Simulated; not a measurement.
# AlN (charge −0.5): single-point calculation

System: AlN (P6₃mc, 4 atoms in the cell, total charge −0.5).
Method: DFT PBE, scalar-relativistic, plane waves, PAW, no spin polarisation.

The structure derives from an entry of the Crystallography Open Database. Figures and captions count atoms from 1; the log counts them from 0 in places.

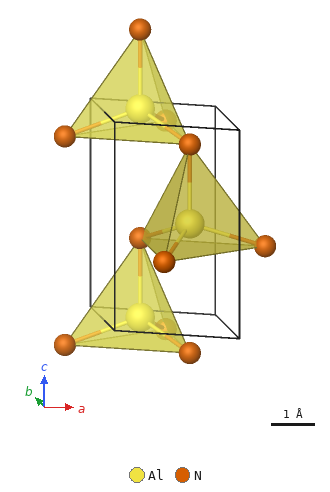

*The structure as given in the input (polyhedral view of the cell of the calculation, seen slightly off an axis; polyhedra are completed across the faces of the cell).*

Summary:

```json
{"quantity": "outcome", "value": "converged"}
{"quantity": "space group (tolerance 0.01 Å)", "value": "P6₃mc (186)"}
{"quantity": "electrons treated", "value": "16.500"}
{"quantity": "free energy", "value": "−1842.3358 eV"}
{"quantity": "Fermi energy", "value": "12.417 eV"}
{"quantity": "gap on the k-point mesh", "value": "none (metallic)"}
{"quantity": "pressure", "value": "−1.84 GPa"}
{"quantity": "largest force (length of the vector)", "value": "0.127 eV/Å"}
{"quantity": "hardware", "value": "1 thread of Intel Xeon (Emerald Rapids), 360 GiB of memory available, shared host"}
{"quantity": "wall time", "value": "53 s"}
{"quantity": "peak memory", "value": "0.46 GiB"}
```

Input:
```yaml
crystal:
  lattice:
    - [3.113, 0.0, 0.0]
    - [-1.5565, 2.695937082, 0.0]
    - [0.0, 0.0, 4.981]
  atoms:
    - { symbol: Al, position: [0.3333333333, 0.6666666667, 0.0] }
    - { symbol: Al, position: [0.6666666667, 0.3333333333, 0.5] }
    - { symbol: "N", position: [0.3333333333, 0.6666666667, 0.38] }
    - { symbol: "N", position: [0.6666666667, 0.3333333333, 0.88] }
total_charge: -0.5
basis:
  ecutwfc: 420
  fft_grid_basis: typed
kpoints:
  mp_grid: { grid: [12, 12, 6] }
hamiltonian:
  xc: pbe
scf:
  occupations: { method: gaussian, width: 0.05 }
output:
  forces: true
  stress: true
  eigenvalues: true
  bader: true
  write_density: true
  volumetric_format: npy
```

Command:
```bash
dft run input.yaml --threads 1 --pin off --max-ram 2560MiB --backend cpu --events-out ev --progress --plain --runs-dir out
```

The program's output:
```
Engine: dft, x86_64-unknown-linux-gnu
Pseudopotentials: kind: paw
Pseudopotential: Al, paw, valence charge 3, recommended cutoff 420 eV (normal), Al.paw
Pseudopotential: N, paw, valence charge 5, recommended cutoff 420 eV (normal), N.paw
Functional definition: PBE
  parameter kappa = 0.804
  parameter beta = 0.06672455060314922
  exchange = pbe_x(kappa = kappa, mu = beta*pi^2/3)
  correlation = pbe_c(beta = beta)
Crystal: 4 atoms, lattice volume = 41.803 Å³
Basis set: ecut = 420 eV, 809 PW (Γ), exchange–correlation on 48×48×72 points (8 copies of the dense FFT grid, shifted against one another)
Bands: 13, of which v1, the nominal top of the filled ones, is band 8 counted from 1 (7 counted from 0)
Symmetry: 12 space group operations
Space group: P63mc (ITA 186), of the structure as read, at distance tolerance 3.5e-5 Å
k-points: 76 of 864 (time reversal used)
Non-local potential: Al, projectors of the file, l = 0: 2, l = 1: 2, l = 2: 1
Non-local potential: N, projectors of the file, l = 0: 2, l = 1: 2, l = 2: 1
PAW form: soft (Blöchl's): semilocal exchange-correlation on the pseudo side does not see the compensation charge
PAW one-centre angular grid: Al, 110 points (default); XC on 64 Gauss nodes
PAW one-centre angular grid: N, 110 points (default); XC on 64 Gauss nodes
Initial density: superposition of atomic densities (neutral atoms scaled as one to the charged cell's electrons: chi_scale 0, normalization atom), corrected by the library's trained network
Initial wavefunctions: pseudopotential atomic-orbital guess
Functional: x = pbe(κ = 0.804, μ = 0.2195149727645171), c = pbe(β = 0.06672455060314922)
SCF iter   1: F=—  HF=-1842.685445 eV  |F-HF|=—  |Δ(HF+E_count)|=         —  Δρ=5.20e-2  dr2=1.28e0  ethr=1.77e-3  ⟨swp⟩=5.4  Hψ=6181  notcnv=0
preconditioner: auto → none  [metal: Δε(μ)=0.036 eV  Ē_g=13.235 eV  σ=0.050 eV  W_gap=0.39  n_scr=8 (ndim 8)  ℏωp=23.3 eV  f_vac=0.000  D(μ)=1.57/eV (n_scr^D=10)  sad-step TF]
SCF iter   2: F=—  HF=-1842.419283 eV  |F-HF|=—  |Δ(HF+E_count)|=   2.66e-1  Δρ=2.53e-2  dr2=3.44e-1  ethr=1.77e-3  ⟨swp⟩=2.8  Hψ=2437  notcnv=0  defer=43
SCF iter   3: F=—  HF=-1842.335991 eV  |F-HF|=—  |Δ(HF+E_count)|=   8.33e-2  Δρ=2.47e-3  dr2=1.62e-3  ethr=1.77e-3  ⟨swp⟩=2.0  Hψ=1704  notcnv=0  defer=44
SCF iter   4: F=—  HF=-1842.336064 eV  |F-HF|=—  |Δ(HF+E_count)|=   7.32e-5  Δρ=1.88e-4  dr2=6.67e-6  ethr=9.79e-6  ⟨swp⟩=2.4  Hψ=1699  notcnv=0  defer=44
SCF iter   5: F=—  HF=-1842.335845 eV  |F-HF|=—  |Δ(HF+E_count)|=   2.19e-4  Δρ=2.40e-5  dr2=1.13e-7  ethr=4.04e-8  ⟨swp⟩=2.1  Hψ=1527  notcnv=0  defer=44
SCF iter   6: F=-1842.335845 eV  HF=-1842.335845 eV  |F-HF|=2.52e-10  |Δ(HF+E_count)|=   5.22e-8  Δρ=2.27e-6  dr2=1.29e-9  ethr=6.06e-10  ⟨swp⟩=7.1  Hψ=5262  notcnv=0
SCF 1 converged in 6 iterations: F = -1842.335845 eV  dr2 = 1.29e-9
  greatest PAW one-centre occupation: 0.798 electrons in one spin orbital (limit 2), on the N atom at site 3 (counted from 0), in its partial waves of l = 0
SCF converged after 6 iterations
Free energy (F): -1842.335845 eV
Harris-Foulkes:  -1842.335845 eV  (|F-HF|=2.52e-10)
Internal energy: -1842.332730 eV  (E = F + TS)
E sigma→0 (E₀):  -1842.334288 eV
Entropy (-TS):   -0.003115 eV (-0.779 meV/atom)
Fermi energy:    12.417105 eV
--- Per-component energies (eV) ---
  E_band       = 33.913350
  E_kinetic    = 327.493629
  E_local      = -445.828135  (includes V_loc(G=0)·N_el)
  E_nonlocal   = 112.606689
  E_hartree    = 154.615888
  E_xc         = -208.729292
  E_vxc        = -222.539759  (∫ρ·V_xc dr)
  E_paw        = -1190.828432  (= ΣΔE_a)
  E_vpaw       = -47.050806  (= ΣTr[D̂ρ^β])
  E_aug_tail   = 0.000193  (compensation charges beyond the density's cutoff)
  E_ewald      = -591.663270
  E_smearing   = -0.003115  (= −TS)
  E_closure    = 0.000000  (closes the sum)
  E_deformation_potential = -8.582004  (in the stress; not in F)
  Σ components = -1842.335845   (vs F -1842.335845, Δ=0.00e0)
--- Forces (eV/Å), atoms counted from 1 ---
  atom   1  Al     0.00000000    -0.00000000     0.12725011
  atom   2  Al     0.00000000     0.00000000     0.12725011
  atom   3  N      0.00000000    -0.00000000    -0.12725386
  atom   4  N     -0.00000000     0.00000000    -0.12725386
  max |Σ_I F_I| component: 7.51e-6 eV/Å
--- Stress (GPa, compression-positive) ---
       -5.553422       0.000000      -0.000000
        0.000000      -5.553422       0.000000
       -0.000000       0.000000       5.597570
  P = ⅓ Tr σ = -1.8364 GPa (-18.364 kbar)
--- Band table (eV; the first three rows and the last of 76) ---
  k-point 0: bands = ["-8.1994", "-6.0339", "0.9655", "6.1468", "6.1468", "6.7980", "6.7980", "6.9982", "11.0530", "13.5379", "17.4629", "18.0598", "18.0598"]
  k-point 1: bands = ["-8.0924", "-6.2437", "1.3386", "6.1883", "6.1883", "6.3844", "6.7518", "6.7518", "11.5567", "13.6045", "17.2912", "18.0286", "18.0286"]
  k-point 2: bands = ["-7.7821", "-6.7421", "2.3160", "5.0828", "6.3025", "6.3025", "6.6278", "6.6278", "12.5182", "13.6618", "17.0241", "18.0568", "18.0809"]
  k-point 75: bands = ["-5.6362", "-5.6362", "2.1318", "2.1318", "3.1087", "3.1087", "6.2098", "6.2098", "14.2521", "14.2521", "14.7497", "14.7497", "18.8552"]
--- Bader charges: 4 sites ---
  site symbol  charge [e]  shift [e]
     0     Al      2.3696     0.0013
     1     Al      2.3696     0.0013
     2      N     -2.6196     0.0013
     3      N     -2.6196     0.0013
  estimated error of the sums over rays = 5.9e-4 e
```

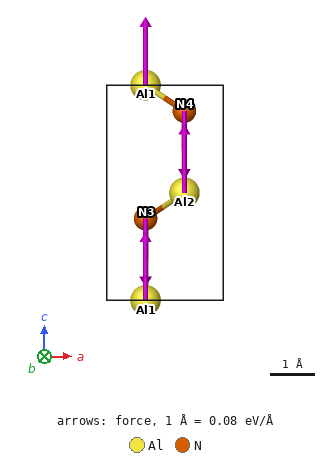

*Forces on the atoms as pink arrows (ball-and-stick view of the cell of the calculation, along the b axis; atoms are numbered from 1 in the order of the input).*

The largest act on N3, N4 (0.13 eV/Å); Al1, Al2 (0.13 eV/Å). The geometry is not a stationary point of this energy.

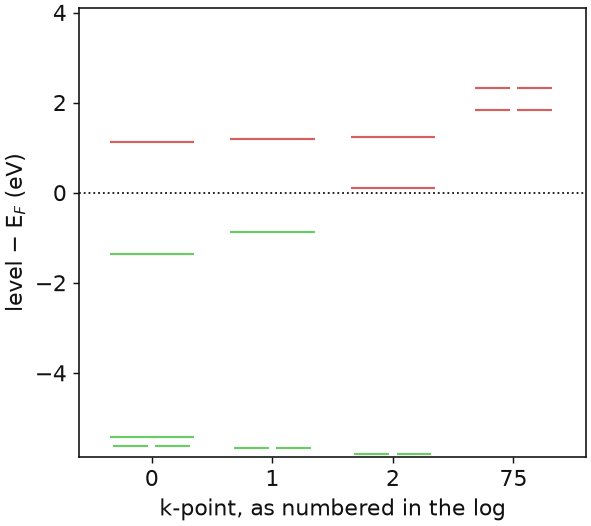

*Kohn–Sham levels near the Fermi level (dotted) at the few k-points that the log prints; levels within 0.02 eV of each other stand side by side.*

The system is metallic on the full mesh.
